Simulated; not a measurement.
Run report: CH2NSi, geometry relaxation

The run: geometry relaxation of CH2NSi, multiplicity 2. Method and program: UKS PBE0-D4/6-31G.

Figures and captions count atoms from 1; the log counts them from 0 in places.

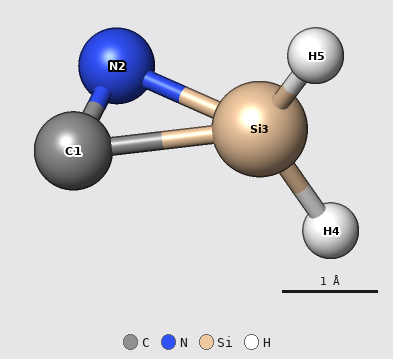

Fig. 1: The starting structure (ball-and-stick view, seen at a tilt; atoms are numbered from 1 in the order of the input). Bond lengths as drawn: C–N 1.24 Å, C–Si 1.97 Å, H–Si 1.34 to 1.52 Å and N–Si 1.81 Å.

Input:
```yaml
crystal:
  periodic: [false, false, false]
  atoms:
    - {symbol: C, position_ang: [0.911925, -0.769830, 0.988257]}
    - {symbol: N, position_ang: [-0.031171, -0.099119, 1.426018]}
    - {symbol: Si, position_ang: [-0.125233, 0.246898, -0.349030]}
    - {symbol: H, position_ang: [-1.060284, -0.615456, -1.173775]}
    - {symbol: H, position_ang: [0.262816, 1.474119, -0.733845]}
basis:
  gaussian: {orbitals: 6-31G}
magnetization: {spin_polarized: true, initial_magnetization: 1}
hamiltonian: {xc: pbe0, dispersion: d4}
relax: {f_tol: 0.05, max_steps: 80, max_displacement: 0.5}
```

Hardware: 1 CPU thread, shared host.

Command:
```bash
dft run in.yaml --threads 1 --pin off --events-out ev --progress --plain --max-ram 4352MiB
```

What the program printed:
```
Functional definition: PBE0
  name "PBE0"
  cite "Adamo & Barone, J. Chem. Phys. 110, 6158 (1999) doi:10.1063/1.478522"
  cite "Perdew, Burke & Ernzerhof, Phys. Rev. Lett. 77, 3865 (1996) doi:10.1103/PhysRevLett.77.3865"
  parent pbe
  parameter a = 0.25
  parameter kappa = 0.804
  parameter beta = 0.06672455060314922
  exchange = (1 - a)*pbe_x(kappa = kappa, mu = beta*pi^2/3) + a*exact_x
  correlation = pbe_c(beta = beta)
494 factors; integrals over basis functions are off by at most 1.4e-4 eV
mean field evaluation 1: about -10420.8818 eV, gradient 2.6e1 eV
mean field evaluation 2: about -10411.9169 eV, gradient 4.9e1 eV
mean field evaluation 4: about -10424.3635 eV, gradient 3.4e0 eV
mean field evaluation 8: about -10424.4378 eV, gradient 5.4e-2 eV
mean field evaluation 16: about -10424.4378 eV, gradient 4.6e-5 eV
mean field -10424.43783633 eV, -383.0910245473 hartree, gradient 4.6e-5 eV, S^2 0.758332; 0 other end points of the search recorded, 0 dependent functions left out
the calculation of the forces begins
reference -10424.43786028 eV, -383.0910254275 hartree; 15, 14 occupied and 20, 21 virtual orbitals, 494 factors
relax step   1: F+E_penalty+E_count = -10424.50558248 eV  Δ(F+E_penalty+E_count) = +0.000e0 eV  max|allowed force component| = 3.301e0 eV/Å  Δτ_max = 0.0000 Å  (28 SCF iters, accepted)
these checks for a lower state are left out or cut short: starts, cluster_reference, orbital_swaps, neighbouring_geometries, increment
494 factors; integrals over basis functions are off by at most 1.5e-4 eV
mean field -10424.77098839 eV, -383.1032676599 hartree, gradient 1.0e-5 eV, S^2 0.758249; 0 other end points of the search recorded, 0 dependent functions left out
[... from here on the field's lines of each further geometry are left out, up to the last ...]
relax step   2: F+E_penalty+E_count = -10424.83837809 eV  Δ(F+E_penalty+E_count) = -3.328e-1 eV  max|allowed force component| = 1.403e0 eV/Å  Δτ_max = 0.0706 Å  (33 SCF iters, accepted)
relax step   3: F+E_penalty+E_count = -10424.77012385 eV  Δ(F+E_penalty+E_count) = +6.825e-2 eV  max|allowed force component| = 4.907e0 eV/Å  Δτ_max = 0.0942 Å  (32 SCF iters, rejected (line search))
relax step   4: F+E_penalty+E_count = -10424.94168853 eV  Δ(F+E_penalty+E_count) = -1.033e-1 eV  max|allowed force component| = 7.009e-1 eV/Å  Δτ_max = 0.0457 Å  (32 SCF iters, accepted)
relax step   5: F+E_penalty+E_count = -10425.06103973 eV  Δ(F+E_penalty+E_count) = -1.194e-1 eV  max|allowed force component| = 6.966e-1 eV/Å  Δτ_max = 0.2367 Å  (34 SCF iters, accepted)
relax step   6: F+E_penalty+E_count = -10425.08359730 eV  Δ(F+E_penalty+E_count) = -2.256e-2 eV  max|allowed force component| = 3.168e-1 eV/Å  Δτ_max = 0.0317 Å  (28 SCF iters, accepted)
relax step   7: F+E_penalty+E_count = -10425.08544308 eV  Δ(F+E_penalty+E_count) = -1.846e-3 eV  max|allowed force component| = 3.378e-1 eV/Å  Δτ_max = 0.0129 Å  (30 SCF iters, accepted)
relax step   8: F+E_penalty+E_count = -10425.08788975 eV  Δ(F+E_penalty+E_count) = -2.447e-3 eV  max|allowed force component| = 3.741e-1 eV/Å  Δτ_max = 0.0247 Å  (29 SCF iters, accepted)
relax step   9: F+E_penalty+E_count = -10425.10032955 eV  Δ(F+E_penalty+E_count) = -1.244e-2 eV  max|allowed force component| = 5.687e-1 eV/Å  Δτ_max = 0.0428 Å  (32 SCF iters, accepted)
relax step  10: F+E_penalty+E_count = -10425.27680260 eV  Δ(F+E_penalty+E_count) = -1.765e-1 eV  max|allowed force component| = 1.857e0 eV/Å  Δτ_max = 0.2248 Å  (35 SCF iters, accepted)
relax step  11: F+E_penalty+E_count = -10425.00755512 eV  Δ(F+E_penalty+E_count) = +2.692e-1 eV  max|allowed force component| = 6.871e0 eV/Å  Δτ_max = 0.3316 Å  (40 SCF iters, rejected (line search))
relax step  12: F+E_penalty+E_count = -10425.51821591 eV  Δ(F+E_penalty+E_count) = -2.414e-1 eV  max|allowed force component| = 1.226e0 eV/Å  Δτ_max = 0.1643 Å  (36 SCF iters, accepted)
relax step  13: F+E_penalty+E_count = -10425.88258853 eV  Δ(F+E_penalty+E_count) = -3.644e-1 eV  max|allowed force component| = 1.435e0 eV/Å  Δτ_max = 0.2492 Å  (32 SCF iters, accepted)
relax step  14: F+E_penalty+E_count = -10425.21940618 eV  Δ(F+E_penalty+E_count) = +6.632e-1 eV  max|allowed force component| = 8.327e0 eV/Å  Δτ_max = 0.2766 Å  (37 SCF iters, rejected (line search))
relax step  15: F+E_penalty+E_count = -10426.13854156 eV  Δ(F+E_penalty+E_count) = -2.560e-1 eV  max|allowed force component| = 8.123e-1 eV/Å  Δτ_max = 0.1383 Å  (32 SCF iters, accepted)
relax step  16: F+E_penalty+E_count = -10426.23801940 eV  Δ(F+E_penalty+E_count) = -9.948e-2 eV  max|allowed force component| = 1.590e-1 eV/Å  Δτ_max = 0.1875 Å  (32 SCF iters, accepted)
the calculation of the forces begins
reference -10426.16374078 eV, -383.1544503660 hartree; 15, 14 occupied and 20, 21 virtual orbitals, 494 factors
relax step  17: F+E_penalty+E_count = -10426.23834677 eV  Δ(F+E_penalty+E_count) = -3.274e-4 eV  max|allowed force component| = 2.343e-2 eV/Å  Δτ_max = 0.0081 Å  (27 SCF iters, accepted)
494 factors; integrals over basis functions are off by at most 1.8e-4 eV
mean field evaluation 128: about -10426.1633 eV, gradient 1.3e-1 eV
```

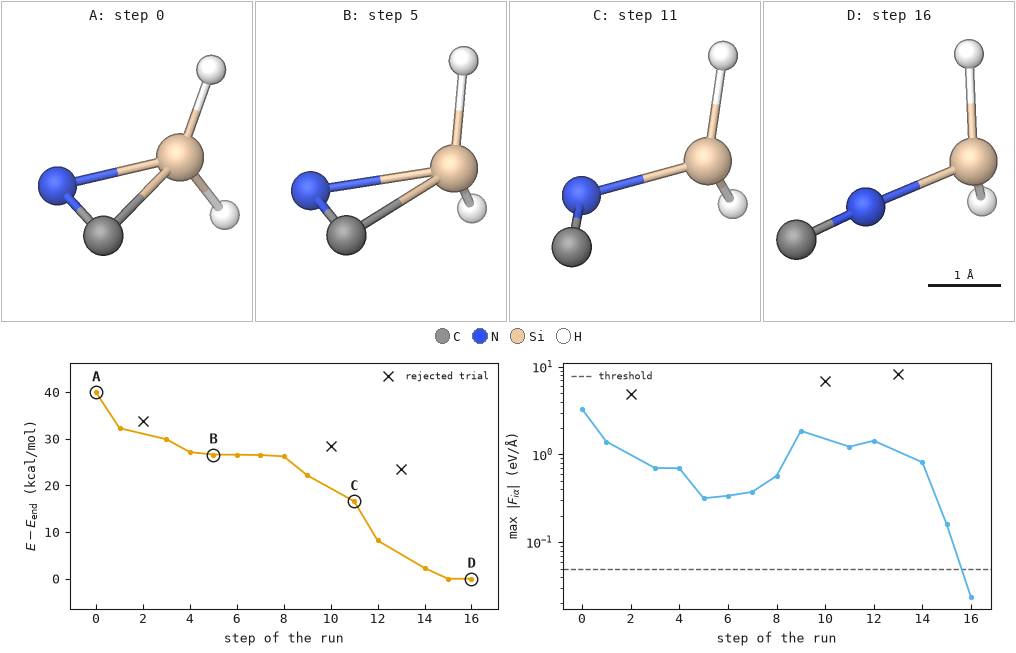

Fig. 2: Frames of the relaxation (ball-and-stick view, seen at a tilt) above the curves, on which the letters mark them (the first geometry is step 0 here and step 1 in the log).

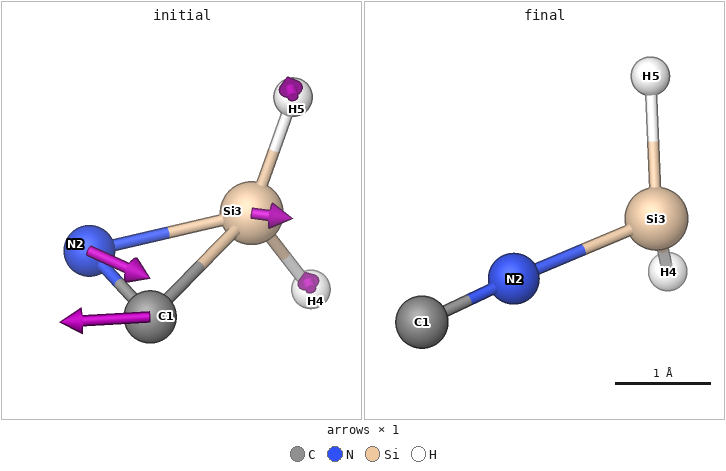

Fig. 3: Before (left) and after (right) the relaxation, at one scale (ball-and-stick view, seen at a tilt). The pink arrows give the displacements, at true length. C1 moves most after the best rigid fit: 0.96 Å. Largest moves by element: C 0.96 Å, N 0.78 Å, Si 0.45 Å, H 0.34 Å. Among the contacts that change: C1–Si3 1.974 → 2.973 Å, Si3–H5 1.343 → 1.502 Å, C1–N2 1.237 → 1.195 Å, N2–Si3 1.811 → 1.780 Å. Bonds break: C1–Si3 (1.97 → 2.97 Å). Among the angles that change: C1–N2–Si3 78.3° → 176.5°, H4–Si3–H5 122.8° → 113.6°, N2–Si3–H4 117.2° → 107.9°. Over 16 geometry steps the energy falls by 40.0 kcal/mol. Largest force component: 3.3 eV/Å at the start, 0.023 eV/Å at the end. The line search rejected the trial steps at points 2, 10, 13 (counted from 0) and went back. (Atoms are counted from 1 in the order of the input.)

```
mean field -10426.16371826 eV, -383.1544495385 hartree, gradient 8.6e-5 eV, S^2 0.752241; 1 other end points of the search recorded, 0 dependent functions left out
the calculation of the forces begins
reference -10426.16374078 eV, -383.1544503660 hartree; 15, 14 occupied and 20, 21 virtual orbitals, 494 factors
Total energy: -10426.23836929 eV, -383.1571929132 hartree
Atom 0 at     0.818944    -0.816673     1.914727 Å, force     0.000743    -0.000353     0.004882 eV/Å
Atom 1 at     0.457487    -0.396208     0.856661 Å, force     0.010890    -0.012765     0.023435 eV/Å
Atom 2 at     0.006134     0.181202    -0.764955 Å, force    -0.020260     0.016381    -0.022784 eV/Å
Atom 3 at    -1.328216    -0.414664    -1.112456 Å, force     0.006805     0.001729    -0.002069 eV/Å
Atom 4 at     0.003704     1.682955    -0.736351 Å, force     0.001823    -0.004993    -0.003464 eV/Å
Dipole moment:    -0.187641     0.228719    -0.610208 e Å
```

Trajectory as extended XYZ (Å, eV, eV/Å), 17 frames, from step=1 to step=17:
```
5
Properties=species:S:1:pos:R:3:forces:R:3 step=1 energy=-10424.50558
C     0.9119   -0.7698    0.9883    0.3088  -0.1739   0.6891
N    -0.0312   -0.0991    1.4260    0.2114  -0.5913   1.9360
Si   -0.1252    0.2469   -0.3490   -1.7364  -2.9820  -1.8431
H    -1.0603   -0.6155   -1.1738    0.2284   0.4458   0.2824
H     0.2628    1.4741   -0.7338    0.9879   3.3015  -1.0644
5
Properties=species:S:1:pos:R:3:forces:R:3 step=2 energy=-10424.83838
C     0.9469   -0.7598    1.0413   -0.1613   0.0656   0.5213
N    -0.0539   -0.1510    1.4444    0.3985  -0.4572   1.0114
Si   -0.1033    0.2062   -0.3795   -0.5162  -0.8909  -1.4032
H    -1.0929   -0.5864   -1.1686    0.0201   0.1287   0.1271
H     0.2612    1.5276   -0.7799    0.2589   1.1539  -0.2565
5
Properties=species:S:1:pos:R:3:forces:R:3 step=3 energy=-10424.77012 accepted=F
C     0.9144   -0.7401    1.0734    4.9073  -2.9947  -1.5371
N    -0.0287   -0.1745    1.4613   -4.7794   2.7666   2.4695
Si   -0.0439    0.1721   -0.4442   -0.0048  -0.9261  -0.8805
H    -1.1090   -0.5547   -1.1577   -0.2915  -0.1037   0.0436
H     0.2253    1.5338   -0.7752    0.1685   1.2580  -0.0955
5
Properties=species:S:1:pos:R:3:forces:R:3 step=4 energy=-10424.94169
C     0.9459   -0.7610    1.0607    0.0010  -0.0194   0.2800
N    -0.0495   -0.1617    1.4666    0.0784  -0.1516   0.4383
Si   -0.0901    0.1860   -0.4183    0.0787  -0.2910  -0.7009
H    -1.1066   -0.5851   -1.1674   -0.1772   0.0001   0.0195
H     0.2584    1.5584   -0.7840    0.0191   0.4619  -0.0370
5
Properties=species:S:1:pos:R:3:forces:R:3 step=5 energy=-10425.06104
C     0.9514   -0.7565    1.1512    0.4984  -0.3280   0.0197
N    -0.0662   -0.1719    1.4395   -0.4767   0.2595   0.1876
Si    0.0720    0.0857   -0.5586   -0.1352   0.6966  -0.5008
H    -1.1857   -0.5311   -1.1226    0.1710   0.0684   0.1535
H     0.1866    1.6104   -0.7519   -0.0576  -0.6966   0.1400
5
Properties=species:S:1:pos:R:3:forces:R:3 step=6 energy=-10425.08360
C     0.9446   -0.7584    1.1517    0.3168  -0.1976  -0.0222
N    -0.0705   -0.1643    1.4310   -0.2881   0.1737   0.0851
Si    0.0866    0.0933   -0.5856   -0.0843   0.1942  -0.1167
H    -1.1797   -0.5259   -1.1028    0.0614   0.0222   0.0251
H     0.1770    1.5919   -0.7367   -0.0058  -0.1925   0.0287
5
Properties=species:S:1:pos:R:3:forces:R:3 step=7 energy=-10425.08544
C     0.9520   -0.7650    1.1600   -0.3188   0.1826   0.1145
N    -0.0702   -0.1619    1.4319    0.3378  -0.1764  -0.1976
Si    0.0793    0.1001   -0.5873   -0.0121  -0.0094   0.0738
H    -1.1784   -0.5229   -1.1079   -0.0062  -0.0030   0.0015
H     0.1752    1.5863   -0.7391   -0.0007   0.0062   0.0079
5
Properties=species:S:1:pos:R:3:forces:R:3 step=8 energy=-10425.08789
C     0.9565   -0.7715    1.1834    0.3741  -0.2346  -0.0347
N    -0.0611   -0.1641    1.4197   -0.3506   0.2415  -0.1073
Si    0.0746    0.1021   -0.5901    0.0124  -0.0025   0.1203
H    -1.1821   -0.5182   -1.1133   -0.0323  -0.0156   0.0072
H     0.1702    1.5884   -0.7421   -0.0037   0.0111   0.0145
5
Properties=species:S:1:pos:R:3:forces:R:3 step=9 energy=-10425.10033
C     0.9676   -0.7866    1.2219    0.5687  -0.3821   0.0925
N    -0.0520   -0.1623    1.3871   -0.4733   0.3311  -0.1846
Si    0.0671    0.1068   -0.5918   -0.0450   0.0471   0.1078
H    -1.1883   -0.5145   -1.1161   -0.0427  -0.0130  -0.0108
H     0.1636    1.5932   -0.7435   -0.0077   0.0169  -0.0049
5
Properties=species:S:1:pos:R:3:forces:R:3 step=10 energy=-10425.27680
C     1.0223   -0.8560    1.4287   -1.4975   0.8843   0.4598
N     0.0072   -0.1755    1.2681    1.8568  -1.1438  -0.4638
Si    0.0337    0.1272   -0.6131   -0.2414   0.2786   0.0476
H    -1.2239   -0.4754   -1.1522   -0.1024  -0.0346  -0.0223
H     0.1187    1.6163   -0.7739   -0.0154   0.0155  -0.0213
5
Properties=species:S:1:pos:R:3:forces:R:3 step=11 energy=-10425.00756 accepted=F
C     1.0522   -0.9552    1.7437   -6.4418   4.9289  -3.9074
N     0.1236   -0.2253    1.0791    6.8705  -5.1269   3.9464
Si   -0.0086    0.1933   -0.6879   -0.3071   0.0404   0.0854
H    -1.2803   -0.4694   -1.1597    0.0350   0.2214  -0.0836
H     0.0711    1.6932   -0.8175   -0.1567  -0.0638  -0.0408
5
Properties=species:S:1:pos:R:3:forces:R:3 step=12 energy=-10425.51822
C     1.0436   -0.9043    1.5842   -0.9144   0.4885   0.5642
N     0.0951   -0.2289    1.2285    1.1693  -0.5217  -1.2258
Si   -0.0400    0.1873   -0.6117    0.0506  -0.2525   0.3375
H    -1.2482   -0.4731   -1.2078   -0.1240   0.1283   0.1735
H     0.1075    1.6556   -0.8357   -0.1815   0.1574   0.1506
5
Properties=species:S:1:pos:R:3:forces:R:3 step=13 energy=-10425.88259
C     0.9938   -0.9153    1.8281   -1.2729   0.9064  -0.5435
N     0.2435   -0.3031    1.0886    1.4348  -0.7266  -0.8761
Si    0.0441    0.1577   -0.7326   -0.5145  -0.0883   1.3261
H    -1.2976   -0.3537   -1.1894    0.1006  -0.2417   0.0170
H    -0.0257    1.6510   -0.8371    0.2521   0.1502   0.0765
5
Properties=species:S:1:pos:R:3:forces:R:3 step=14 energy=-10425.21941 accepted=F
C     0.9113   -0.8992    2.0142   -3.7306   3.9552  -8.3268
N     0.4032   -0.3590    0.8698    3.7306  -3.9251   8.2022
Si   -0.0051    0.1978   -0.7706   -0.1567  -0.2157   0.0883
H    -1.3379   -0.3956   -1.1664    0.1310   0.0333   0.0301
H    -0.0135    1.6926   -0.7893    0.0256   0.1523   0.0063
5
Properties=species:S:1:pos:R:3:forces:R:3 step=15 energy=-10426.13854
C     0.9354   -0.8852    1.8720   -0.7602   0.5809  -0.5239
N     0.3275   -0.3362    0.9838    0.8123  -0.4958  -0.0922
Si   -0.0024    0.1816   -0.7262   -0.1060  -0.0559   0.4875
H    -1.3140   -0.4069   -1.1715    0.0408  -0.0041   0.0645
H     0.0115    1.6833   -0.8006    0.0132  -0.0250   0.0641
5
Properties=species:S:1:pos:R:3:forces:R:3 step=16 energy=-10426.23802
C     0.8245   -0.8217    1.9180   -0.0594   0.0693  -0.1590
N     0.4568   -0.3960    0.8620    0.0409  -0.0538   0.1286
Si    0.0031    0.1826   -0.7612    0.0141  -0.0076  -0.0015
H    -1.3286   -0.4126   -1.1181    0.0019  -0.0045   0.0159
H     0.0023    1.6843   -0.7430    0.0025  -0.0033   0.0160
5
Properties=species:S:1:pos:R:3:forces:R:3 step=17 energy=-10426.23835
C     0.8189   -0.8167    1.9147    0.0007  -0.0004   0.0049
N     0.4575   -0.3962    0.8567    0.0109  -0.0128   0.0234
Si    0.0061    0.1812   -0.7650   -0.0203   0.0164  -0.0228
H    -1.3282   -0.4147   -1.1125    0.0068   0.0017  -0.0021
H     0.0037    1.6830   -0.7364    0.0018  -0.0050  -0.0035
```

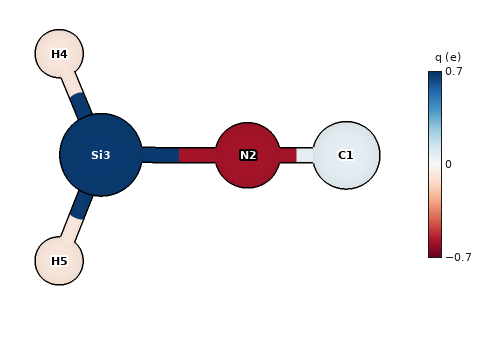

Fig. 4: Mulliken charges, as the colour of each atom (ball-and-stick view, seen on its broad side; atoms are numbered from 1 in the order of the input). By element: C +0.07, N −0.58, Si +0.67 and H −0.08 e.

Key numbers:

| quantity | value |
| --- | --- |
| outcome | converged |
| total energy | −10426.2384 eV |
| mean-field energy | −10426.1637 eV |
| dispersion energy | −0.0746 eV |
| ⟨S²⟩ | 0.752 |
| SCF solution under orbital rotations | stable |
| largest force (length of the vector) at the end | 0.035 eV/Å |
| dipole moment | 3.26 D |
| wall time | 25 s |
| peak memory | 0.16 GiB |
